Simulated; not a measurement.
# Atoms in ScAg₂

ScAg₂ (space group I4/mmm, No. 139), a = 3.532 Å and c = 8.920 Å. This is the relaxed structure, by r²SCAN.

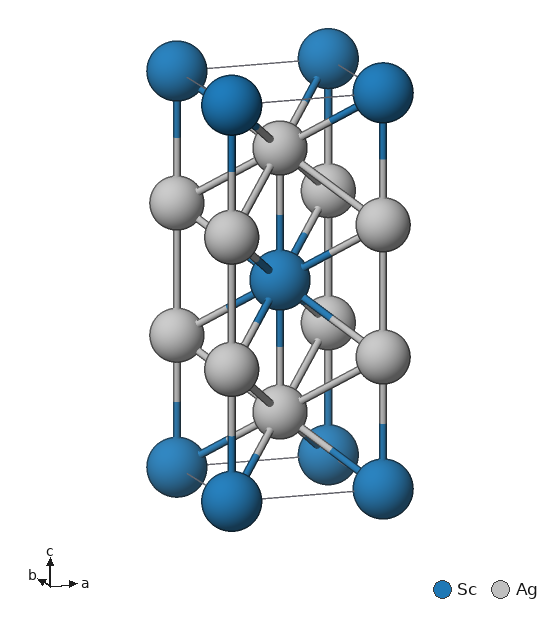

The picture shows more atoms than one cell owns: a corner is shared by eight cells, an edge by four and a face by two. That gives:

```
element        place  drawn  share of each  atoms
     Sc  at a corner      8            1/8      1
     Sc       inside      1              1      1
     Ag   on an edge      8            1/4      2
     Ag       inside      2              1      2
```

So the cell holds 2 Sc and 4 Ag, which is two formula units of ScAg₂.

Its volume is 111.30 Å³ and the atoms in it weigh 521.38 u, so the density is 521.38 × 1.6605 / 111.30 = 7.78 g/cm³.

Whether ScAg₂ takes this structure at room conditions isn't tested here.

Run time: 2.9 min on 1 thread of Arm Neoverse V1, shared host (cell relaxation, r2SCAN, ScAg2, 3 atoms, k-mesh 15×15×15, cutoff 500 eV).
